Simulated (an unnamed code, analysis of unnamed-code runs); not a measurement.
## LiTaF6 (R-3): V_Li, q = 0

Aim: the structure, spin and electronic states of V_Li in LiTaF6 (R-3) with charge 0. The model is a cell of 64 host atoms with 1 Li taken out.

Method: plane-wave PAW DFT, PBEsol; relaxation and single points of a defect supercell, in the unnamed code.

## 1. The structure

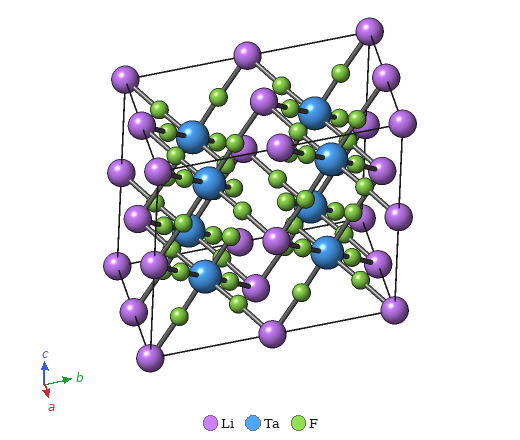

The starting structure, seen slightly off an axis (lithium purple, tantalum blue, fluorine green). Bonds to atoms that aren't drawn are left out. Some periodic images of atoms are drawn too.

The cell holds 63 atoms: 7 Li, 8 Ta and 48 F. Cell: a = 11.134 Å, b = 11.134 Å, c = 11.134 Å, α = 60.0°, β = 60.0°, γ = 60.0°. It derives from LiTaF6 (space group R-3). Nearest the centre at fractional (0.250, 0.750, 0.750): F28 at 2.03 Å, F30 at 2.03 Å, F29 at 2.03 Å, F26 at 2.03 Å, F31 at 2.03 Å, F27 at 2.03 Å, Ta2 at 3.94 Å, Ta49 at 3.94 Å.

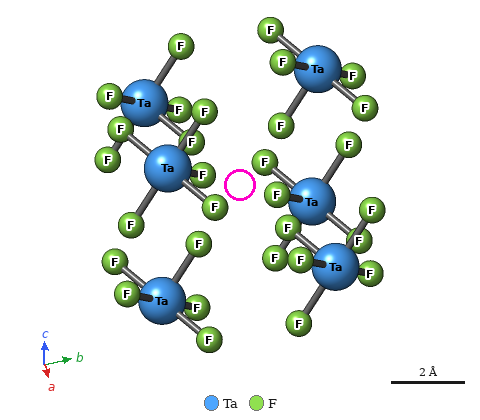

The atoms within 5 Å of the centre. A ring marks the centre wherever it is empty.

Screening for the image-charge correction: ε∞ = 2.05, ε0 = 6.02, from a response run on this crystal (DFPT, PBEsol) at that run's own cell.

The cell's shortest repeat is 11.1 Å.

The run is spin-polarised, with the moment locked to 1 μB.

## 2. Relaxation, PBEsol

Random displacements of about 0.05 Å break the site symmetry at the start, so that the relaxation can reach a distorted minimum if there is one. Forces are taken at the zone centre alone. The electron count is odd, so at least one spin is unpaired; this run locks the moment at 1 μB.

q0_M1.relax_smeared/input.yaml reads:

```yaml
crystal:
  lattice:
    - [5.56337654, 3.21201698, 9.09339948]
    - [-5.56337654, 3.21201698, 9.09339948]
    - [0.0, -6.42403385, 9.09339952]
  atoms:
    - { symbol: Li, position: [0.25, 0.25, 0.25] }
    - { symbol: Ta, position: [0.0, 0.0, 0.0] }
    - { symbol: F, position: [0.37582076, 0.12111146, 0.38199118] }
    - { symbol: F, position: [0.12111146, 0.38199118, 0.37582076] }
    - { symbol: F, position: [0.38199118, 0.37582076, 0.12111146] }
    - { symbol: F, position: [0.12417924, 0.37888854, 0.11800882] }
    - { symbol: F, position: [0.37888854, 0.11800882, 0.12417924] }
    - { symbol: F, position: [0.11800882, 0.12417924, 0.37888854] }
    - { symbol: Li, position: [0.25, 0.25, 0.75] }
    - { symbol: Ta, position: [0.0, 0.0, 0.5] }
    - { symbol: F, position: [0.37582076, 0.12111146, 0.88199118] }
    - { symbol: F, position: [0.12111146, 0.38199118, 0.87582076] }
    - { symbol: F, position: [0.38199118, 0.37582076, 0.62111146] }
    - { symbol: F, position: [0.12417924, 0.37888854, 0.61800882] }
    - { symbol: F, position: [0.37888854, 0.11800882, 0.62417924] }
    - { symbol: F, position: [0.11800882, 0.12417924, 0.87888854] }
    - { symbol: Li, position: [0.25, 0.75, 0.25] }
    - { symbol: Ta, position: [0.0, 0.5, 0.0] }
    - { symbol: F, position: [0.37582076, 0.62111146, 0.38199118] }
    - { symbol: F, position: [0.12111146, 0.88199118, 0.37582076] }
    - { symbol: F, position: [0.38199118, 0.87582076, 0.12111146] }
    - { symbol: F, position: [0.12417924, 0.87888854, 0.11800882] }
    - { symbol: F, position: [0.37888854, 0.61800882, 0.12417924] }
    - { symbol: F, position: [0.11800882, 0.62417924, 0.37888854] }
    - { symbol: Ta, position: [0.0, 0.5, 0.5] }
    - { symbol: F, position: [0.37582076, 0.62111146, 0.88199118] }
    - { symbol: F, position: [0.12111146, 0.88199118, 0.87582076] }
    - { symbol: F, position: [0.38199118, 0.87582076, 0.62111146] }
    - { symbol: F, position: [0.12417924, 0.87888854, 0.61800882] }
    - { symbol: F, position: [0.37888854, 0.61800882, 0.62417924] }
    - { symbol: F, position: [0.11800882, 0.62417924, 0.87888854] }
    - { symbol: Li, position: [0.75, 0.25, 0.25] }
    - { symbol: Ta, position: [0.5, 0.0, 0.0] }
    - { symbol: F, position: [0.87582076, 0.12111146, 0.38199118] }
    - { symbol: F, position: [0.62111146, 0.38199118, 0.37582076] }
    - { symbol: F, position: [0.88199118, 0.37582076, 0.12111146] }
    - { symbol: F, position: [0.62417924, 0.37888854, 0.11800882] }
    - { symbol: F, position: [0.87888854, 0.11800882, 0.12417924] }
    - { symbol: F, position: [0.61800882, 0.12417924, 0.37888854] }
    - { symbol: Li, position: [0.75, 0.25, 0.75] }
    - { symbol: Ta, position: [0.5, 0.0, 0.5] }
    - { symbol: F, position: [0.87582076, 0.12111146, 0.88199118] }
    - { symbol: F, position: [0.62111146, 0.38199118, 0.87582076] }
    - { symbol: F, position: [0.88199118, 0.37582076, 0.62111146] }
    - { symbol: F, position: [0.62417924, 0.37888854, 0.61800882] }
    - { symbol: F, position: [0.87888854, 0.11800882, 0.62417924] }
    - { symbol: F, position: [0.61800882, 0.12417924, 0.87888854] }
    - { symbol: Li, position: [0.75, 0.75, 0.25] }
    - { symbol: Ta, position: [0.5, 0.5, 0.0] }
    - { symbol: F, position: [0.87582076, 0.62111146, 0.38199118] }
    - { symbol: F, position: [0.62111146, 0.88199118, 0.37582076] }
    - { symbol: F, position: [0.88199118, 0.87582076, 0.12111146] }
    - { symbol: F, position: [0.62417924, 0.87888854, 0.11800882] }
    - { symbol: F, position: [0.87888854, 0.61800882, 0.12417924] }
    - { symbol: F, position: [0.61800882, 0.62417924, 0.37888854] }
    - { symbol: Li, position: [0.75, 0.75, 0.75] }
    - { symbol: Ta, position: [0.5, 0.5, 0.5] }
    - { symbol: F, position: [0.87582076, 0.62111146, 0.88199118] }
    - { symbol: F, position: [0.62111146, 0.88199118, 0.87582076] }
    - { symbol: F, position: [0.88199118, 0.87582076, 0.62111146] }
    - { symbol: F, position: [0.62417924, 0.87888854, 0.61800882] }
    - { symbol: F, position: [0.87888854, 0.61800882, 0.62417924] }
    - { symbol: F, position: [0.61800882, 0.62417924, 0.87888854] }
  host:
    repeats: [2, 2, 2]
    atoms:
      - { symbol: Li, position: [0.5, 0.5, 0.5] }
      - { symbol: Ta, position: [0.0, 0.0, 0.0] }
      # ... 6 more atoms of the perfect host
basis:
  ecutwfc: 420
  xc_grid: 2
hamiltonian:
  xc: pbesol
kpoints:
  mp_grid: { grid: [1, 1, 1] }
magnetization:
  spin_polarized: true
  initial_magnetization: 1
  spin_locking: { lock_magnetization: hard }
scf:
  occupations: { method: fermi_dirac, width: 0.01 }
  max_iter: 80
output:
  forces: true
  charged_corrections:
    epsilon: 2.05
    static_epsilon: 6.02
    defect_position: [0.25, 0.75, 0.75]
relax:
  f_tol: 0.01
  max_steps: 80
  random_displacement: { amplitude: 0.05, seed: 9352 }
checkpoint:
  write: "../q0_M1.relax_smeared.run"
  compress: false
  write_wavefunctions: true
  write_every: 100000
```

Launch:

```bash
> dft run input.yaml --threads 4 --pin off --max-ram 7536MiB --backend cpu --events-out ev --progress --plain --runs-dir out
```

Numbers of over 12 decimals in the logs are rounded to 6 here.

What it wrote:

```text
[... repeated set-up lines and file paths are left out, and long positions are rounded to six places ...]
Engine: dft, aarch64-unknown-linux-gnu
Pseudopotentials: kind: paw
Pseudopotential: Li, paw, valence charge 3, recommended cutoff 420 eV (normal), Li.paw
Pseudopotential: Ta, paw, valence charge 13, recommended cutoff 420 eV (normal), Ta.paw
Pseudopotential: F, paw, valence charge 7, recommended cutoff 420 eV (normal), F.paw
Functional definition: PBEsol
  exchange = pbesol_x
  correlation = pbesol_c
Crystal: 63 atoms, lattice volume = 974.976 Å³
Basis set: ecut = 420 eV, 19063 PW (Γ), exchange–correlation on 150×150×150 points (8 copies of the dense FFT grid, shifted against one another)
Bands: 294, of which v1, the nominal top of the filled ones, is band 231 counted from 1 (230 counted from 0)
Symmetry: 1 space group operations
k-points: 1
Non-local potential: Li, projectors of the file, l = 0: 3, l = 1: 2, l = 2: 1
Non-local potential: Ta, projectors of the file, l = 0: 3, l = 1: 2, l = 2: 2, l = 3: 1
Non-local potential: F, projectors of the file, l = 0: 2, l = 1: 2, l = 2: 1
PAW form: soft (Blöchl's): semilocal exchange-correlation on the pseudo side does not see the compensation charge
PAW frozen core: Ta, regenerated for the run's functional, and the local potential with it (the file was generated under x = pbe(κ = 0.804, μ = 0.219515), c = pbe(β = 0.066725))
PAW frozen core: F, regenerated for the run's functional, and the local potential with it (the file was generated under x = pbe(κ = 0.804, μ = 0.219515), c = pbe(β = 0.066725))
PAW one-centre angular grid: Li, 110 points (default); XC on 64 Gauss nodes
PAW one-centre angular grid: Ta, 590 points (default); XC on 64 Gauss nodes
PAW one-centre angular grid: F, 110 points (default); XC on 64 Gauss nodes
Initial density: superposition of atomic densities (chi_scale 0.1, normalization cell, long waves kept (reshape's long-wave potential 0.24 eV rms))
Starting moments: Σ|m| = 1 μB on 63 of 63 sites
Initial wavefunctions: pseudopotential atomic-orbital guess
Functional: x = pbesol(κ = 0.804, μ = 0.123457), c = pbesol(β = 0.046)
SCF iter   1: F=—  HF=-118344.008014 eV  |F-HF|=—  |Δ(HF+E_count)|=         —  Δρ=4.01e-2 (↑3.84e-2 ↓4.01e-2)  dr2=8.47e1  dr2_m=1.30e-1  M=1.000 μB ∫|m|=1.037 μB  β_m=0.30  ethr=3.10e-3  ⟨swp⟩=6.0  Hψ=2178  notcnv=0  defer=10
preconditioner: auto → Resta (q_TF=auto, 2.408 Å⁻¹)  ε∞=3.6  [insulator: Δε(μ)=3.480 eV  Ē_g=14.315 eV  σ=0.010 eV  W_gap=0.52  n_scr=258 (ndim 8)  ℏωp=23.3 eV  f_vac=0.210  D(μ)=59.64/eV (n_scr^D=608)  ε∞_Penn≈3.6]
spin=Collinear: Resta preconditioning applied to the charge; magnetization (m = ρ↑ − ρ↓) channel mixes plain (no charge-response kernel on spin).
SCF iter   2: F=—  HF=-118334.549087 eV  |F-HF|=—  |Δ(HF+E_count)|=    9.46e0  Δρ=1.94e-2 (↑1.85e-2 ↓1.94e-2)  dr2=2.29e1  dr2_m=7.56e-2  M=1.000 μB ∫|m|=1.050 μB  β_m=0.43  ethr=3.10e-3  ⟨swp⟩=3.0  Hψ=1132  notcnv=0  defer=112
SCF iter   3: F=—  HF=-118349.209546 eV  |F-HF|=—  |Δ(HF+E_count)|=    1.47e1  Δρ=7.71e-3 (↑7.71e-3 ↓7.34e-3)  dr2=2.53e0  dr2_m=1.51e-2  M=1.000 μB ∫|m|=1.084 μB  β_m=0.64  ethr=3.10e-3  ⟨swp⟩=4.0  Hψ=1566  notcnv=0  defer=109
SCF iter   4: F=—  HF=-118358.234686 eV  |F-HF|=—  |Δ(HF+E_count)|=    9.03e0  Δρ=3.63e-3 (↑3.63e-3 ↓3.51e-3)  dr2=8.31e-1  dr2_m=8.83e-4  M=1.000 μB ∫|m|=1.109 μB  β_m=0.82  ethr=5.49e-4  ⟨swp⟩=2.0  Hψ=925  notcnv=0  defer=109
SCF iter   5: F=—  HF=-118358.967484 eV  |F-HF|=—  |Δ(HF+E_count)|=   7.33e-1  Δρ=1.94e-3 (↑1.76e-3 ↓1.94e-3)  dr2=8.33e-2  dr2_m=2.28e-4  M=1.000 μB ∫|m|=1.130 μB  β_m=0.72  ethr=1.80e-4  ⟨swp⟩=3.5  Hψ=1031  notcnv=0  defer=109
SCF iter   6: F=—  HF=-118358.970062 eV  |F-HF|=—  |Δ(HF+E_count)|=         —  Δρ=7.72e-4 (↑6.59e-4 ↓7.72e-4)  dr2=2.65e-2  dr2_m=2.50e-4  M=1.000 μB ∫|m|=1.132 μB  β_m=0.72  ethr=1.81e-5  ⟨swp⟩=4.0  Hψ=1014  notcnv=0  defer=108
SCF iter   7: F=—  HF=-118359.010302 eV  |F-HF|=—  |Δ(HF+E_count)|=   4.02e-2  Δρ=3.12e-4 (↑2.54e-4 ↓3.12e-4)  dr2=4.16e-3  dr2_m=5.34e-5  M=1.000 μB ∫|m|=1.133 μB  β_m=0.86  ethr=5.74e-6  ⟨swp⟩=3.0  Hψ=940  notcnv=0  defer=108
SCF iter   8: F=—  HF=-118359.016270 eV  |F-HF|=—  |Δ(HF+E_count)|=   5.97e-3  Δρ=2.09e-4 (↑1.49e-4 ↓2.09e-4)  dr2=8.85e-4  dr2_m=2.39e-5  M=1.000 μB ∫|m|=1.133 μB  β_m=0.77  ethr=9.03e-7  ⟨swp⟩=4.0  Hψ=921  notcnv=0  defer=108
SCF iter   9: F=—  HF=-118359.016735 eV  |F-HF|=—  |Δ(HF+E_count)|=   4.65e-4  Δρ=6.11e-5 (↑4.38e-5 ↓6.11e-5)  dr2=6.40e-5  dr2_m=3.39e-6  M=1.000 μB ∫|m|=1.133 μB  β_m=0.72  ethr=1.92e-7  ⟨swp⟩=2.0  Hψ=947  notcnv=0  defer=108
SCF iter  10: F=—  HF=-118359.016761 eV  |F-HF|=—  |Δ(HF+E_count)|=   2.61e-5  Δρ=4.06e-5 (↑1.61e-5 ↓4.06e-5)  dr2=2.15e-5  dr2_m=3.20e-6  M=1.000 μB ∫|m|=1.133 μB  β_m=0.75  ethr=1.39e-8  ⟨swp⟩=2.0  Hψ=930  notcnv=0  defer=108
SCF iter  11: F=—  HF=-118359.016772 eV  |F-HF|=—  |Δ(HF+E_count)|=   1.07e-5  Δρ=1.95e-5 (↑1.01e-5 ↓1.95e-5)  dr2=7.34e-6  dr2_m=5.57e-7  M=1.000 μB ∫|m|=1.133 μB  β_m=0.78  ethr=4.67e-9  ⟨swp⟩=2.0  Hψ=895  notcnv=0  defer=108
SCF iter  12: F=—  HF=-118359.016776 eV  |F-HF|=—  |Δ(HF+E_count)|=   4.65e-6  Δρ=4.71e-6 (↑2.83e-6 ↓4.71e-6)  dr2=3.16e-7  dr2_m=4.74e-8  M=1.000 μB ∫|m|=1.133 μB  β_m=0.78  ethr=1.59e-9  ⟨swp⟩=2.0  Hψ=896  notcnv=0  defer=108
SCF iter  13: F=—  HF=-118359.016777 eV  |F-HF|=—  |Δ(HF+E_count)|=   2.25e-7  Δρ=3.29e-6 (↑9.80e-7 ↓3.29e-6)  dr2=1.09e-7  dr2_m=2.27e-8  M=1.000 μB ∫|m|=1.133 μB  β_m=0.89  ethr=6.87e-11  ⟨swp⟩=2.0  Hψ=1014  notcnv=0  defer=108
SCF iter  14: F=—  HF=-118359.016777 eV  |F-HF|=—  |Δ(HF+E_count)|=   6.30e-8  Δρ=1.27e-6 (↑9.13e-7 ↓1.27e-6)  dr2=2.72e-8  dr2_m=1.71e-9  M=1.000 μB ∫|m|=1.133 μB  β_m=0.83  ethr=2.36e-11  ⟨swp⟩=2.0  Hψ=930  notcnv=0  defer=108
SCF iter  15: F=-118359.016777 eV  HF=-118359.016777 eV  |F-HF|=2.80e-8  |Δ(HF+E_count)|=   6.93e-9  Δρ=1.81e-6 (↑3.24e-7 ↓1.81e-6)  dr2=3.56e-8  dr2_m=6.37e-9  M=1.000 μB ∫|m|=1.133 μB  ethr=5.91e-12  ⟨swp⟩=1.0  Hψ=1526  notcnv=0
SCF 1 converged in 15 iterations: F = -118359.016777 eV  dr2 = 3.56e-8
  greatest PAW one-centre occupation: 1.000 electrons in one spin orbital (limit 2), on the Ta atom at site 24 (counted from 0), in its partial waves of l = 0
relax step   1: F+E_penalty+E_count = -118359.01677666 eV  Δ(F+E_penalty+E_count) = +0.000e0 eV  max|allowed force component| = 2.829e0 eV/Å  Δτ_max = 0.0000 Å  (15 SCF iters, dr2 threshold 2.50e-6 eV, accepted)
[... the SCF cycles and remarks between the steps are left out from here to the last step ...]
relax step   2: F+E_penalty+E_count = -118359.89044355 eV  Δ(F+E_penalty+E_count) = -8.737e-1 eV  max|allowed force component| = 9.427e-1 eV/Å  Δτ_max = 0.0730 Å  (9 SCF iters, dr2 threshold 1.00e-4 eV, accepted)
relax step   3: F+E_penalty+E_count = -118360.05985253 eV  Δ(F+E_penalty+E_count) = -1.694e-1 eV  max|allowed force component| = 9.180e-2 eV/Å  Δτ_max = 0.0708 Å  (8 SCF iters, dr2 threshold 5.55e-5 eV, accepted)
relax step   4: F+E_penalty+E_count = -118360.06690334 eV  Δ(F+E_penalty+E_count) = -7.051e-3 eV  max|allowed force component| = 1.679e-2 eV/Å  Δτ_max = 0.0275 Å  (9 SCF iters, dr2 threshold 5.27e-7 eV, accepted)
SCF iter   1: F=—  HF=-118360.065207 eV  |F-HF|=—  |Δ(HF+E_count)|=         —  Δρ=2.57e-4 (↑2.33e-4 ↓2.57e-4)  dr2=7.31e-4  dr2_m=3.44e-5  M=1.000 μB ∫|m|=1.145 μB  β_m=0.65  ethr=2.65e-6  ⟨swp⟩=6.0  Hψ=1534  notcnv=0  defer=76
SCF iter   2: F=—  HF=-118360.067191 eV  |F-HF|=—  |Δ(HF+E_count)|=   1.98e-3  Δρ=1.01e-4 (↑8.72e-5 ↓1.01e-4)  dr2=9.37e-5  dr2_m=9.22e-6  M=1.000 μB ∫|m|=1.145 μB  β_m=0.61  ethr=1.59e-7  ⟨swp⟩=2.5  Hψ=1113  notcnv=0  defer=76
SCF iter   3: F=—  HF=-118360.067211 eV  |F-HF|=—  |Δ(HF+E_count)|=   1.99e-5  Δρ=2.59e-5 (↑2.59e-5 ↓2.54e-5)  dr2=1.22e-5  dr2_m=5.55e-7  M=1.000 μB ∫|m|=1.145 μB  β_m=0.62  ethr=2.03e-8  ⟨swp⟩=2.0  Hψ=907  notcnv=0  defer=76
SCF iter   4: F=—  HF=-118360.067212 eV  |F-HF|=—  |Δ(HF+E_count)|=   3.10e-7  Δρ=9.51e-6 (↑6.34e-6 ↓9.51e-6)  dr2=1.88e-6  dr2_m=1.22e-7  M=1.000 μB ∫|m|=1.145 μB  β_m=0.68  ethr=2.65e-9  ⟨swp⟩=2.0  Hψ=944  notcnv=0  defer=76
SCF iter   5: F=—  HF=-118360.067212 eV  |F-HF|=—  |Δ(HF+E_count)|=   4.16e-7  Δρ=4.34e-6 (↑2.17e-6 ↓4.34e-6)  dr2=2.73e-7  dr2_m=2.50e-8  M=1.000 μB ∫|m|=1.145 μB  β_m=0.70  ethr=4.07e-10  ⟨swp⟩=2.0  Hψ=955  notcnv=0  defer=76
SCF iter   6: F=—  HF=-118360.067212 eV  |F-HF|=—  |Δ(HF+E_count)|=   1.24e-7  Δρ=1.61e-6 (↑1.27e-6 ↓1.61e-6)  dr2=5.35e-8  dr2_m=3.10e-9  M=1.000 μB ∫|m|=1.145 μB  β_m=0.73  ethr=5.93e-11  ⟨swp⟩=2.0  Hψ=934  notcnv=0  defer=76
SCF iter   7: F=—  HF=-118360.067212 eV  |F-HF|=—  |Δ(HF+E_count)|=   3.19e-8  Δρ=3.06e-6 (↑4.93e-7 ↓3.06e-6)  dr2=1.06e-7  dr2_m=1.88e-8  M=1.000 μB ∫|m|=1.145 μB  β_m=0.81  ethr=1.16e-11  ⟨swp⟩=2.0  Hψ=932  notcnv=0  defer=76
SCF iter   8: F=-118360.067212 eV  HF=-118360.067212 eV  |F-HF|=3.23e-8  |Δ(HF+E_count)|=   2.76e-9  Δρ=1.88e-6 (↑3.58e-7 ↓1.88e-6)  dr2=3.86e-8  dr2_m=6.96e-9  M=1.000 μB ∫|m|=1.145 μB  ethr=1.16e-11  ⟨swp⟩=1.0  Hψ=1355  notcnv=0
SCF 5 converged in 8 iterations: F = -118360.067212 eV  dr2 = 3.86e-8
relax step   5: F+E_penalty+E_count = -118360.06721209 eV  Δ(F+E_penalty+E_count) = -3.087e-4 eV  max|allowed force component| = 6.897e-3 eV/Å  Δτ_max = 0.0120 Å  (8 SCF iters, accepted)
NSCF: frozen V_eff on 1 k-points
the band table was solved once a step of the walk had ended and its energy, with any forces and stress, was formed, with the checks that follow a solve (2181 applications of the Hamiltonian). They found nothing against the state; [...]
SCF converged after 8 iterations
Stability checked in part: among states of this total moment the steps that led to this state did not find it unstable. No probe was made; neither looks for a lower state of another moment (fixed_total_moment; see scf.lower_state_search)
Magnetization: 1.0000 μB (231.0000 up, 230.0000 down)
Absolute magnetization: 1.1459 μB (∫|ρ↑−ρ↓|, with the PAW one-centre terms)
Spin contamination: 0.0004 ħ² per cell (⟨S²⟩ above its minimum at these occupations)
Per-site moments (μB) at R_I (Å): [(-0.000116005, 0.834626), (-0.0030872, 0.770156), (0.019561, 0.788223), [... 60 left out ...]
Free energy (F): -118360.067212 eV
Harris-Foulkes:  -118360.067212 eV  (|F-HF|=3.23e-8)
Internal energy: -118360.048117 eV  (E = F + TS)
E sigma→0 (E₀):  -118360.057665 eV
Entropy (-TS):   -0.019095 eV (-0.303 meV/atom)
Fermi energy:    -1.012952 (↑ 2.066816, ↓ -1.012952) eV
--- Per-component energies (eV) ---
  E_band       = -6034.836895
  E_kinetic    = 12901.527416
  E_local      = -47682.200507  (includes V_loc(G=0)·N_el)
  E_nonlocal   = 3444.196548
  E_hartree    = 18002.736573
  E_xc         = -5548.601793
  E_vxc        = -6544.789580  (∫ρ·V_xc dr)
  E_paw        = -75611.258469  (= ΣΔE_a)
  E_vpaw       = -4159.141680  (= ΣTr[D̂ρ^β])
  E_aug_tail   = 0.099142  (compensation charges beyond the density's cutoff)
  E_ewald      = -23870.293446
  E_core_change = 3.746418  (= ΣΔE_core)
  E_smearing   = -0.019095  (= −TS)
  E_closure    = -0.000000  (closes the sum)
  Σ components = -118360.067212   (vs F -118360.067212, Δ=0.00e0)
--- Forces (eV/Å), atoms counted from 1 ---
  atom   1  Li    -0.00001250     0.00028183    -0.00003962
  atom   2  Ta     0.00494368     0.00306911    -0.00447826
  [... 7 atoms left out ...]
  atom  10  Ta     0.00517784    -0.00330988     0.00445897
  [... 15 atoms left out ...]
  atom  26  F      0.00252957    -0.00174320     0.00312838
  atom  27  F     -0.00272774    -0.00082596     0.00250464
  atom  28  F      0.00020870     0.00209663     0.00230955
  atom  29  F     -0.00257136     0.00160887    -0.00253544
  atom  30  F      0.00204709     0.00155700    -0.00229642
  atom  31  F     -0.00046188    -0.00169357    -0.00190861
  [... 9 atoms left out ...]
  atom  41  Ta    -0.00126927    -0.00689668    -0.00458690
  [... 7 atoms left out ...]
  atom  49  Ta    -0.00473800     0.00382490    -0.00467102
  [... 14 atoms left out ...]
  max |Σ_I F_I| component: 2.53e-5 eV/Å
--- Band table (eV) ---
  k-point 0 ↑: bands = ["-67.2305", "-67.2304", "-67.1676", "-67.1676", [... 286 left out ...] "12.2384", "12.2386", "12.2409", "12.3846"]
  k-point 0 ↓: bands = ["-67.2305", "-67.2304", "-67.1711", "-67.1711", [... 286 left out ...] "12.2476", "12.2477", "12.2500", "12.3939"]
--- Relaxed structure (5 steps of the walk, 5 accepted, 0 SCFs on fresh bases) ---
  F+E_penalty+E_count = -118360.06721209 eV   max|allowed force component| = 6.897e-3 eV/Å
  atoms:
    - { symbol: Li, position: [0.250076, 0.250344, 0.249702] }
    - { symbol: Ta, position: [0.000501, 0.000214, -0.000826] }
    [... 7 atoms left out ...]
    - { symbol: Ta, position: [0.000557, 0.000156, 0.499673] }
    [... 15 atoms left out ...]
    - { symbol: F, position: [0.377421, 0.618303, 0.884660] }
    - { symbol: F, position: [0.120719, 0.885994, 0.876255] }
    - { symbol: F, position: [0.387011, 0.876026, 0.617568] }
    - { symbol: F, position: [0.122829, 0.882269, 0.614576] }
    - { symbol: F, position: [0.379617, 0.614222, 0.623160] }
    - { symbol: F, position: [0.113301, 0.624514, 0.881692] }
    [... 9 atoms left out ...]
    - { symbol: Ta, position: [0.500281, -0.000140, 0.499699] }
    [... 7 atoms left out ...]
    - { symbol: Ta, position: [0.499667, 0.500508, -0.000412] }
    [... 14 atoms left out ...]
```

Elapsed: 1.7 min, on 4 threads of Arm Neoverse V1, shared host; peak memory 2 GiB.

[end of part 1 of 2]

[Logs are printed without paths, hosts, clocks, repeated set-up lines and the standing remarks that a program may print on its own settings, such as how far it seeks lower states.]

[Hosts, paths, dates, database ids (printed as entryN), source tags and the programs' standing remarks are cut or masked in the printed files.]

[A defect's name tells the site on which it was built; relaxed atoms can leave that site.]

[For some hosts the program warned that the k-mesh of the response run may be too coarse for force constants and the static dielectric constant; such warnings are not shown here.]
